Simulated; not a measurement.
**C₁₀H₆O₂: single points with varied inputs**

Aim: run C₁₀H₆O₂ under a spread of inputs, and see what each costs and gives.

Program: an electronic-structure code, Gaussian basis. Level of theory: the settings change from run to run. These are calculated values, not measurements.

**1. The relaxed structure**

The geometry comes from an earlier relaxation with PBE0-D4 in a triple-zeta def2 set; it is a stationary point, not always the lowest conformer.

SMILES `O=C1C=CC(=O)c2ccccc21`, 18 atoms, charge 0, spin multiplicity 1.

Atoms are counted from 1 here; the program's logs count them from 0.

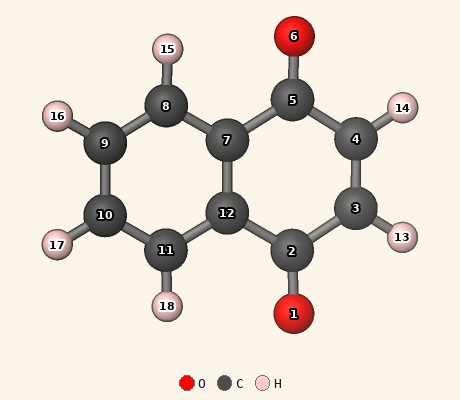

The structure; oxygen red, carbon dark grey, hydrogen pink; atoms are numbered from 1 in the order of the file.

As a file:

```
O     2.09506   -2.03744   -0.38412
C     1.39640   -1.09132   -0.68279
C     1.54728   -0.43431   -1.99558
C     0.79790    0.60791   -2.35821
C    -0.23570    1.17818   -1.47259
O    -0.90041    2.12698   -1.83373
C    -0.41752    0.54483   -0.14422
C    -1.37737    1.04425    0.72656
C    -1.55354    0.45872    1.96807
C    -0.77251   -0.62792    2.34599
C     0.18560   -1.13017    1.48287
C     0.36733   -0.54690    0.23556
H     2.30783   -0.85628   -2.64362
H     0.90583    1.09349   -3.32208
H    -1.97323    1.89144    0.40908
H    -2.30254    0.84852    2.64756
H    -0.91427   -1.08312    3.31932
H     0.80637   -1.97554    1.75413
```

**2. wB97M-V/aug-cc-pVTZ**

This run has the search for lower states set to full.

Contents of in.yaml:

```yaml
crystal:
  periodic: [false, false, false]
  atoms:
    - {symbol: O, position_ang: [2.095058, -2.037444, -0.384124]}
    - {symbol: C, position_ang: [1.396404, -1.091319, -0.682791]}
    - {symbol: C, position_ang: [1.547283, -0.434306, -1.995578]}
    - {symbol: C, position_ang: [0.797897, 0.607913, -2.358214]}
    - {symbol: C, position_ang: [-0.235696, 1.178181, -1.472594]}
    - {symbol: O, position_ang: [-0.900407, 2.126979, -1.833728]}
    - {symbol: C, position_ang: [-0.417520, 0.544828, -0.144221]}
    - {symbol: C, position_ang: [-1.377371, 1.044247, 0.726563]}
    - {symbol: C, position_ang: [-1.553535, 0.458717, 1.968068]}
    - {symbol: C, position_ang: [-0.772513, -0.627924, 2.345989]}
    - {symbol: C, position_ang: [0.185599, -1.130170, 1.482872]}
    - {symbol: C, position_ang: [0.367329, -0.546902, 0.235563]}
    - {symbol: H, position_ang: [2.307829, -0.856284, -2.643622]}
    - {symbol: H, position_ang: [0.905826, 1.093487, -3.322078]}
    - {symbol: H, position_ang: [-1.973233, 1.891436, 0.409081]}
    - {symbol: H, position_ang: [-2.302541, 0.848516, 2.647563]}
    - {symbol: H, position_ang: [-0.914275, -1.083120, 3.319318]}
    - {symbol: H, position_ang: [0.806366, -1.975539, 1.754132]}
basis:
  gaussian: {orbitals: aug-cc-pVTZ}
hamiltonian: {xc: {name: wB97M-V}}
scf: {lower_state_search: full}
output: {forces: true}
```

Launch:

```sh
$ dft run in.yaml --threads 5 --pin off --events-out ev --progress --plain --max-ram 66560MiB --backend cuda --devices 0, --max-vram 37GiB
```

What it wrote, cut to the lines that bear on the results:

```text
Functional definition: wB97M-V
  name "wB97M-V"
  cite "Mardirossian & Head-Gordon, J. Chem. Phys. 144, 214110 (2016) doi:10.1063/1.4952647"
  cite "Becke, J. Chem. Phys. 107, 8554 (1997) doi:10.1063/1.475007"
  cite "Vydrov & Van Voorhis, J. Chem. Phys. 133, 244103 (2010) doi:10.1063/1.3521275"
  # Of w^i u^j: cxij and so on, Table III.
[...]
  gx(w, u) = 1 - cx + cx01*u + cx10*w
  gss(w, u) = css00 + css04*u^4 + css10*w + css20*w^2 + css43*w^4*u^3
  gos(w, u) = cos00 + cos10*w + (cos20 + cos21*u)*w^2 + (cos60 + cos61*u)*w^6
[...]
      + integral(e_c_pw_mod_opposite_spin*gos(b97_w_opposite, b97_u_opposite)) + vv10(b, c)
2792 factors; their error is unknown
934 factors; integrals over basis functions are off by at most 2.4e-5 eV
[...]
mean field -14561.61264970 eV, -535.1293946610 hartree, gradient 3.3e-5 eV, S^2 0.000000; 0 other end points of the search recorded, 0 dependent functions left out
[...]
reference -14561.61275256 eV, -535.1293984408 hartree; 41, 41 occupied and 649, 649 virtual orbitals, 2792 factors
Total energy: -14561.61275256 eV, -535.1293984408 hartree
Atom 0 at     2.095058    -2.037444    -0.384124 Å, force     0.005531    -0.012048     0.008653 eV/Å
Atom 1 at     1.396404    -1.091319    -0.682791 Å, force     0.094583    -0.137807     0.056457 eV/Å
Atom 2 at     1.547283    -0.434306    -1.995578 Å, force    -0.001333     0.221853    -0.352000 eV/Å
Atom 3 at     0.797897     0.607913    -2.358214 Å, force     0.301621    -0.199933    -0.205512 eV/Å
Atom 4 at    -0.235696     1.178181    -1.472594 Å, force    -0.103752     0.137230    -0.039595 eV/Å
Atom 5 at    -0.900407     2.126979    -1.833728 Å, force    -0.010673     0.011493     0.000943 eV/Å
Atom 6 at    -0.417520     0.544828    -0.144221 Å, force    -0.015814    -0.136367     0.245112 eV/Å
Atom 7 at    -1.377371     1.044247     0.726563 Å, force    -0.044951     0.091921    -0.068832 eV/Å
Atom 8 at    -1.553535     0.458717     1.968068 Å, force    -0.065817     0.019005     0.084351 eV/Å
Atom 9 at    -0.772513    -0.627924     2.345989 Å, force    -0.033726    -0.026222     0.100222 eV/Å
Atom 10 at     0.185599    -1.130170     1.482872 Å, force     0.085497    -0.088931    -0.005905 eV/Å
Atom 11 at     0.367329    -0.546902     0.235563 Å, force    -0.200433     0.120429     0.156070 eV/Å
Atom 12 at     2.307829    -0.856284    -2.643622 Å, force    -0.074561     0.047800     0.053449 eV/Å
Atom 13 at     0.905826     1.093487    -3.322078 Å, force    -0.001900    -0.053329     0.088764 eV/Å
Atom 14 at    -1.973233     1.891436     0.409081 Å, force     0.046269    -0.074940     0.039151 eV/Å
Atom 15 at    -2.302541     0.848516     2.647563 Å, force     0.068277    -0.036531    -0.060650 eV/Å
Atom 16 at    -0.914275    -1.083120     3.319318 Å, force     0.011777     0.042367    -0.088014 eV/Å
Atom 17 at     0.806366    -1.975539     1.754132 Å, force    -0.060597     0.074010    -0.012665 eV/Å
Dipole moment:    -0.129599    -0.009607     0.240212 e Å
```

Run time: 40 s. Hardware: 1 × H100 (card shared with other runs) with 5 threads of AMD EPYC 7R13, shared host; peak host memory 1.6 GiB.

Largest force 0.416 eV/Å, dipole 1.31 D.

**3. B97/pcseg-2**

This run has atoms shaken by 0.15 Å.

Contents of in.yaml:

```yaml
crystal:
  periodic: [false, false, false]
  atoms:
    - {symbol: O, position_ang: [2.284815, -2.094045, -0.429486]}
    - {symbol: C, position_ang: [1.137866, -1.060580, -0.784108]}
    - {symbol: C, position_ang: [1.761787, -0.248547, -1.892826]}
    - {symbol: C, position_ang: [0.877599, 0.468772, -2.419944]}
    - {symbol: C, position_ang: [-0.225908, 1.081629, -1.376753]}
    - {symbol: O, position_ang: [-1.033082, 1.998590, -1.872231]}
    - {symbol: C, position_ang: [-0.315039, 0.802427, -0.215924]}
    - {symbol: C, position_ang: [-1.294907, 0.998343, 0.625900]}
    - {symbol: C, position_ang: [-1.520407, 0.469478, 2.126856]}
    - {symbol: C, position_ang: [-0.710796, -0.594750, 2.257262]}
    - {symbol: C, position_ang: [0.155500, -1.014727, 1.495035]}
    - {symbol: C, position_ang: [0.540648, -0.456605, 0.371629]}
    - {symbol: H, position_ang: [2.142603, -0.876605, -2.637500]}
    - {symbol: H, position_ang: [1.091491, 1.263476, -3.096342]}
    - {symbol: H, position_ang: [-2.073403, 1.760923, 0.415939]}
    - {symbol: H, position_ang: [-2.422673, 1.023889, 2.686084]}
    - {symbol: H, position_ang: [-0.815084, -1.286062, 3.340076]}
    - {symbol: H, position_ang: [0.481182, -2.034835, 1.725747]}
basis:
  gaussian: {orbitals: pcseg-2}
hamiltonian: {xc: {name: B97}}
output: {forces: true}
```

Launched as before.

What it wrote, cut to the lines that bear on the results:

```text
Functional definition: B97
  name "B97"
  cite "Becke, J. Chem. Phys. 107, 8554 (1997) doi:10.1063/1.475007"
[...]
      + integral(e_c_pw_opposite_spin*poly(b97_u_opposite, cos0, cos1, cos2))
2220 factors; their error is unknown
[...]
mean field -14549.73505394 eV, -534.6929010676 hartree, gradient 4.9e-5 eV, S^2 0.000000; 0 other end points of the search recorded, 0 dependent functions left out
[...]
reference -14549.73509152 eV, -534.6929024486 hartree; 41, 41 occupied and 403, 403 virtual orbitals, 2220 factors
Total energy: -14549.73509152 eV, -534.6929024486 hartree
Atom 0 at     2.284815    -2.094045    -0.429486 Å, force    -6.130652     3.725247    -1.553829 eV/Å
Atom 1 at     1.137866    -1.060580    -0.784108 Å, force    11.057171    -3.834696     3.836063 eV/Å
Atom 2 at     1.761787    -0.248547    -1.892826 Å, force    -1.055777    -6.424446     1.767445 eV/Å
[...]
Atom 8 at    -1.520407     0.469478     2.126856 Å, force    -1.286461     3.371115    -4.953701 eV/Å
Atom 9 at    -0.710796    -0.594750     2.257262 Å, force    -8.057490     0.944921    13.098513 eV/Å
Atom 10 at     0.155500    -1.014727     1.495035 Å, force     7.206036    -6.555871    -4.441222 eV/Å
Atom 11 at     0.540648    -0.456605     0.371629 Å, force    -1.787259     3.066161    -6.511133 eV/Å
Atom 12 at     2.142603    -0.876605    -2.637500 Å, force     2.836932    -0.819078    -0.572480 eV/Å
Atom 13 at     1.091491     1.263476    -3.096342 Å, force    -0.345164    -0.110554    -1.711305 eV/Å
Atom 14 at    -2.073403     1.760923     0.415939 Å, force     0.530446    -0.511218    -0.361557 eV/Å
Atom 15 at    -2.422673     1.023889     2.686084 Å, force     2.482001    -1.922595    -0.994478 eV/Å
Atom 16 at    -0.815084    -1.286062     3.340076 Å, force     0.011294     2.070055    -2.923546 eV/Å
Atom 17 at     0.481182    -2.034835     1.725747 Å, force     0.677141     0.349823    -0.423252 eV/Å
Dipole moment:    -0.488693     0.154064     0.549521 e Å
```

It took 21 s on 1 × H100 (card shared with other runs) with 5 threads of AMD EPYC 7R13, shared host.

Largest force 20.683 eV/Å, dipole 3.61 D.

**4. PBE-QIDH/pcseg-2**

Set apart from the defaults: charge +1, multiplicity 2, atoms shaken by 0.08 Å, high accuracy.

Contents of in.yaml:

```yaml
crystal:
  periodic: [false, false, false]
  atoms:
    - {symbol: O, position_ang: [2.013876, -2.195331, -0.377437]}
    - {symbol: C, position_ang: [1.341790, -0.948444, -0.641398]}
    - {symbol: C, position_ang: [1.569418, -0.437957, -2.132493]}
    - {symbol: C, position_ang: [0.809971, 0.636602, -2.303360]}
    - {symbol: C, position_ang: [-0.203425, 1.092839, -1.422647]}
    - {symbol: O, position_ang: [-0.751542, 2.123182, -1.644597]}
    - {symbol: C, position_ang: [-0.541614, 0.568449, -0.158947]}
    - {symbol: C, position_ang: [-1.290003, 1.001947, 0.767281]}
    - {symbol: C, position_ang: [-1.434141, 0.624828, 1.965399]}
    - {symbol: C, position_ang: [-0.807932, -0.673009, 2.418613]}
    - {symbol: C, position_ang: [0.229220, -1.063765, 1.570035]}
    - {symbol: C, position_ang: [0.295382, -0.433796, 0.254914]}
    - {symbol: H, position_ang: [2.386322, -0.918826, -2.739322]}
    - {symbol: H, position_ang: [0.913326, 1.149447, -3.385711]}
    - {symbol: H, position_ang: [-1.992901, 1.899907, 0.510853]}
    - {symbol: H, position_ang: [-2.282949, 0.825662, 2.507113]}
    - {symbol: H, position_ang: [-0.942718, -1.124531, 3.310714]}
    - {symbol: H, position_ang: [0.739243, -2.044771, 1.777807]}
basis:
  gaussian: {orbitals: pcseg-2}
total_charge: 1
magnetization: {spin_polarized: true, initial_magnetization: 1}
hamiltonian: {xc: {name: PBE-QIDH}}
accuracy: high
output: {forces: true}
```

The command is unchanged.

What it wrote, cut to the lines that bear on the results:

```text
Functional definition: PBE-QIDH
  name "PBE-QIDH"
  cite "Brémond, Sancho-García, Pérez-Jiménez & Adamo, J. Chem. Phys. 141, 031101 (2014) doi:10.1063/1.4890314"
  cite "Perdew, Burke & Ernzerhof, Phys. Rev. Lett. 77, 3865 (1996) doi:10.1103/PhysRevLett.77.3865"
[...]
8294 factors; integrals over basis functions are off by at most 5.5e-8 eV
[...]
mean field -14512.80649797 eV, -533.3358016669 hartree, gradient 4.3e-8 eV, S^2 0.811160; 6 other end points of the search recorded, 0 dependent functions left out
12 core orbitals not correlated: weight in the atoms' cores, before any rotation towards them, 1.000 or more for the frozen orbitals, at most 0.000 for the correlated occupied ones
reference -14512.80649971 eV, -533.3358017309 hartree; 29, 28 occupied and 403, 404 virtual orbitals, 8294 factors
second order -58.89691789 eV of doubles, -0.00000000 eV of singles
[...]
Atom 8 at    -1.434141     0.624828     1.965399 Å, force     0.786688    -8.416713     6.706573 eV/Å
Atom 9 at    -0.807932    -0.673009     2.418613 Å, force     1.959195     4.802904    -4.806843 eV/Å
Atom 10 at     0.229220    -1.063765     1.570035 Å, force    -1.546945    -1.148768    -0.422480 eV/Å
Atom 11 at     0.295382    -0.433796     0.254914 Å, force     3.501954    -3.551250     1.034919 eV/Å
Atom 12 at     2.386322    -0.918826    -2.739322 Å, force    -1.306416     0.852731     0.678315 eV/Å
Atom 13 at     0.913326     1.149447    -3.385711 Å, force    -0.642372    -0.910216     2.988934 eV/Å
Atom 14 at    -1.992901     1.899907     0.510853 Å, force     1.467105    -1.691370     0.080967 eV/Å
Atom 15 at    -2.282949     0.825662     2.507113 Å, force    -1.387085     1.587270     1.446882 eV/Å
Atom 16 at    -0.942718    -1.124531     3.310714 Å, force    -0.815889    -1.196611     2.681625 eV/Å
Atom 17 at     0.739243    -2.044771     1.777807 Å, force    -0.130829     1.516304    -0.331888 eV/Å
Dipole moment:     0.299869    -0.502947     0.075759 e Å
```

It took 73 s on 1 × H100 (card shared with other runs) with 5 threads of AMD EPYC 7R13, shared host; peak host memory 9.9 GiB.

Largest force 11.291 eV/Å, ⟨S²⟩ 0.811.

**5. MP2/cc-pVTZ**

Set apart from the defaults: charge -1, multiplicity 2, density fitting with cc-pVTZ-jkfit, the search for lower states set to light.

Contents of in.yaml:

```yaml
crystal:
  periodic: [false, false, false]
  atoms:
    - {symbol: O, position_ang: [2.095058, -2.037444, -0.384124]}
    - {symbol: C, position_ang: [1.396404, -1.091319, -0.682791]}
    - {symbol: C, position_ang: [1.547283, -0.434306, -1.995578]}
    - {symbol: C, position_ang: [0.797897, 0.607913, -2.358214]}
    - {symbol: C, position_ang: [-0.235696, 1.178181, -1.472594]}
    - {symbol: O, position_ang: [-0.900407, 2.126979, -1.833728]}
    - {symbol: C, position_ang: [-0.417520, 0.544828, -0.144221]}
    - {symbol: C, position_ang: [-1.377371, 1.044247, 0.726563]}
    - {symbol: C, position_ang: [-1.553535, 0.458717, 1.968068]}
    - {symbol: C, position_ang: [-0.772513, -0.627924, 2.345989]}
    - {symbol: C, position_ang: [0.185599, -1.130170, 1.482872]}
    - {symbol: C, position_ang: [0.367329, -0.546902, 0.235563]}
    - {symbol: H, position_ang: [2.307829, -0.856284, -2.643622]}
    - {symbol: H, position_ang: [0.905826, 1.093487, -3.322078]}
    - {symbol: H, position_ang: [-1.973233, 1.891436, 0.409081]}
    - {symbol: H, position_ang: [-2.302541, 0.848516, 2.647563]}
    - {symbol: H, position_ang: [-0.914275, -1.083120, 3.319318]}
    - {symbol: H, position_ang: [0.806366, -1.975539, 1.754132]}
basis:
  gaussian: {orbitals: cc-pVTZ, fitting: {mean_field: cc-pVTZ-jkfit}}
total_charge: -1
magnetization: {spin_polarized: true, initial_magnetization: 1}
hamiltonian: {xc: {name: HF}}
correlation: {method: mp2}
scf: {lower_state_search: light}
output: {forces: true}
```

The command is unchanged.

What it wrote, cut to the lines that bear on the results:

```text
Functional definition: HF
  name "HF"
  cite "Fock, Z. Phys. 61, 126 (1930) doi:10.1007/BF01340294"
  parent pbe
[...]
1128 factors; integrals over basis functions are off by at most 6.9e-1 eV
[...]
mean field -14479.32100516 eV, -532.1052325032 hartree, gradient 2.7e-6 eV, S^2 1.136631; 10 other end points of the search recorded, 0 dependent functions left out
12 core orbitals not correlated: weight in the atoms' cores, before any rotation towards them, 1.000 or more for the frozen orbitals, at most 0.000 for the correlated occupied ones
reference -14479.32100516 eV, -532.1052325032 hartree; 30, 29 occupied and 402, 403 virtual orbitals, 1128 factors
second order -54.01166011 eV of doubles, -0.00000000 eV of singles
[...]
Total energy: -14533.33266526 eV, -534.0901244017 hartree
Atom 0 at     2.095058    -2.037444    -0.384124 Å, force     0.055864    -0.238766     0.283202 eV/Å
[...]
Atom 8 at    -1.553535     0.458717     1.968068 Å, force     0.590303     1.161692    -2.881253 eV/Å
Atom 9 at    -0.772513    -0.627924     2.345989 Å, force     2.098081    -0.994251    -2.059188 eV/Å
Atom 10 at     0.185599    -1.130170     1.482872 Å, force    -2.089098     1.644518     1.006087 eV/Å
Atom 11 at     0.367329    -0.546902     0.235563 Å, force    -0.843641     0.189079     1.165245 eV/Å
Atom 12 at     2.307829    -0.856284    -2.643622 Å, force     0.017987    -0.100932     0.130718 eV/Å
Atom 13 at     0.905826     1.093487    -3.322078 Å, force    -0.007404    -0.043974     0.083312 eV/Å
Atom 14 at    -1.973233     1.891436     0.409081 Å, force     0.147531    -0.095120    -0.104741 eV/Å
Atom 15 at    -2.302541     0.848516     2.647563 Å, force     0.040527    -0.015985    -0.045248 eV/Å
Atom 16 at    -0.914275    -1.083120     3.319318 Å, force     0.064374    -0.023946    -0.073686 eV/Å
Atom 17 at     0.806366    -1.975539     1.754132 Å, force    -0.044448     0.033445     0.024121 eV/Å
Dipole moment:     0.337010    -0.819816     0.724041 e Å
```

Run time: 41 s. Hardware: 1 × H100 (card shared with other runs) with 5 threads of AMD EPYC 7R13, shared host; peak host memory 1.4 GiB.

Largest force 4.582 eV/Å, ⟨S²⟩ 1.137. The spin excess of 0.39 shows a contaminated determinant.

**6. HSE06/ANO-RCC-VTZP**

Set apart from the defaults: finite nuclei, a point charge of 0.50 e beside it, D4 dispersion.

in.yaml, as its differences from that of step 5:

```diff
@@ -22,8 +22,4 @@
 basis:
-  gaussian: {orbitals: cc-pVTZ, fitting: {mean_field: cc-pVTZ-jkfit}}
-total_charge: -1
-magnetization: {spin_polarized: true, initial_magnetization: 1}
-hamiltonian: {xc: {name: HF}}
-correlation: {method: mp2}
-scf: {lower_state_search: light}
+  gaussian: {orbitals: ANO-RCC-VTZP, nuclear_model: gaussian, point_charges: [{charge: 0.50, position_ang: [6.208, -0.281, -0.586]}]}
+hamiltonian: {xc: {name: HSE06}, dispersion: d4}
 output: {forces: true}
```

The command is unchanged.

What it wrote, cut to the lines that bear on the results:

```text
Functional definition: HSE06
  name "HSE06"
  cite "Heyd, Scuseria & Ernzerhof, J. Chem. Phys. 118, 8207 (2003) doi:10.1063/1.1564060"
  cite "Krukau, Vydrov, Izmaylov & Scuseria, J. Chem. Phys. 125, 224106 (2006) doi:10.1063/1.2404663"
  cite "Heyd & Scuseria, J. Chem. Phys. 120, 7274 (2004) doi:10.1063/1.1668634"
  cite "Ernzerhof & Perdew, J. Chem. Phys. 109, 3313 (1998) doi:10.1063/1.476928"
  cite "Perdew, Burke & Ernzerhof, Phys. Rev. Lett. 77, 3865 (1996) doi:10.1103/PhysRevLett.77.3865"
  parent pbe
[...]
  # The whole range is PBE's own exchange, as in plane waves. The composition of these papers is wPBEh.
[...]
2952 factors; their error is unknown
174 factors; integrals over basis functions are off by at most 6.4e-7 eV
[...]
Atom 8 at    -1.553535     0.458717     1.968068 Å, force    -0.025200     0.009547     0.033445 eV/Å
Atom 9 at    -0.772513    -0.627924     2.345989 Å, force    -0.000599    -0.021857     0.049152 eV/Å
Atom 10 at     0.185599    -1.130170     1.482872 Å, force     0.036889    -0.032615     0.013202 eV/Å
Atom 11 at     0.367329    -0.546902     0.235563 Å, force     0.059946    -0.044983    -0.053104 eV/Å
Atom 12 at     2.307829    -0.856284    -2.643622 Å, force    -0.046725    -0.007837    -0.024300 eV/Å
Atom 13 at     0.905826     1.093487    -3.322078 Å, force    -0.011584    -0.019046     0.020265 eV/Å
Atom 14 at    -1.973233     1.891436     0.409081 Å, force     0.014293    -0.031725     0.016176 eV/Å
Atom 15 at    -2.302541     0.848516     2.647563 Å, force     0.026602    -0.017329    -0.026926 eV/Å
Atom 16 at    -0.914275    -1.083120     3.319318 Å, force     0.000363     0.015088    -0.037389 eV/Å
Atom 17 at     0.806366    -1.975539     1.754132 Å, force    -0.040253     0.018340     0.002026 eV/Å
Dipole moment:    -0.344227     0.062653     0.301319 e Å
```

It took 31 s on 1 × H100 (card shared with other runs) with 5 threads of AMD EPYC 7R13, shared host; peak host memory 2 GiB.

Largest force 0.288 eV/Å, dipole 2.22 D.

(Continued in part 2 of 2.)
